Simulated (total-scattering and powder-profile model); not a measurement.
# When intensities mislead: texture in AgSbO₃

AgSbO₃, trigonal, space group R3̄ (No. 148), with a = 5.342 Å and c = 16.706 Å (computed by DFT). The lines were simulated for Cu Kα₁ and Kα₂ radiation, once for crystallites that point in all directions alike and once for a sample with a preferred orientation. Lines that stand closer than their width are drawn as one, and each pattern is scaled to its own strongest.

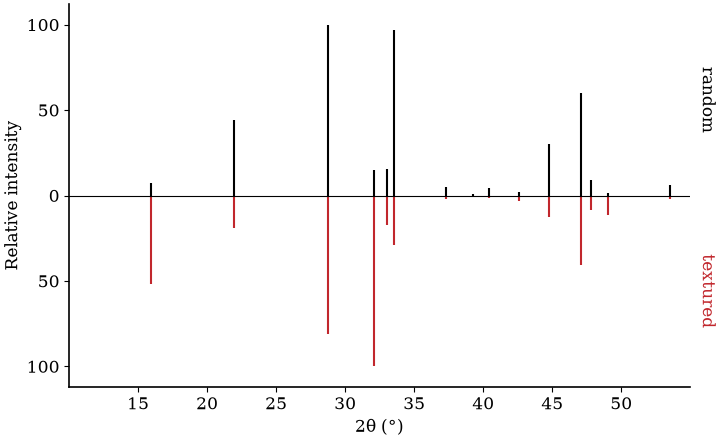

The clearest sign is the peak at 32.1°, (006): 15 % of the strongest in the random powder, 100 % in the textured one. The texture follows the March–Dollase function with parameter 0.5, under 1: crystallites lie mostly with (001) planes (on hexagonal axes) parallel to the sample's surface, as plates do, and reflections of planes near to them gain.
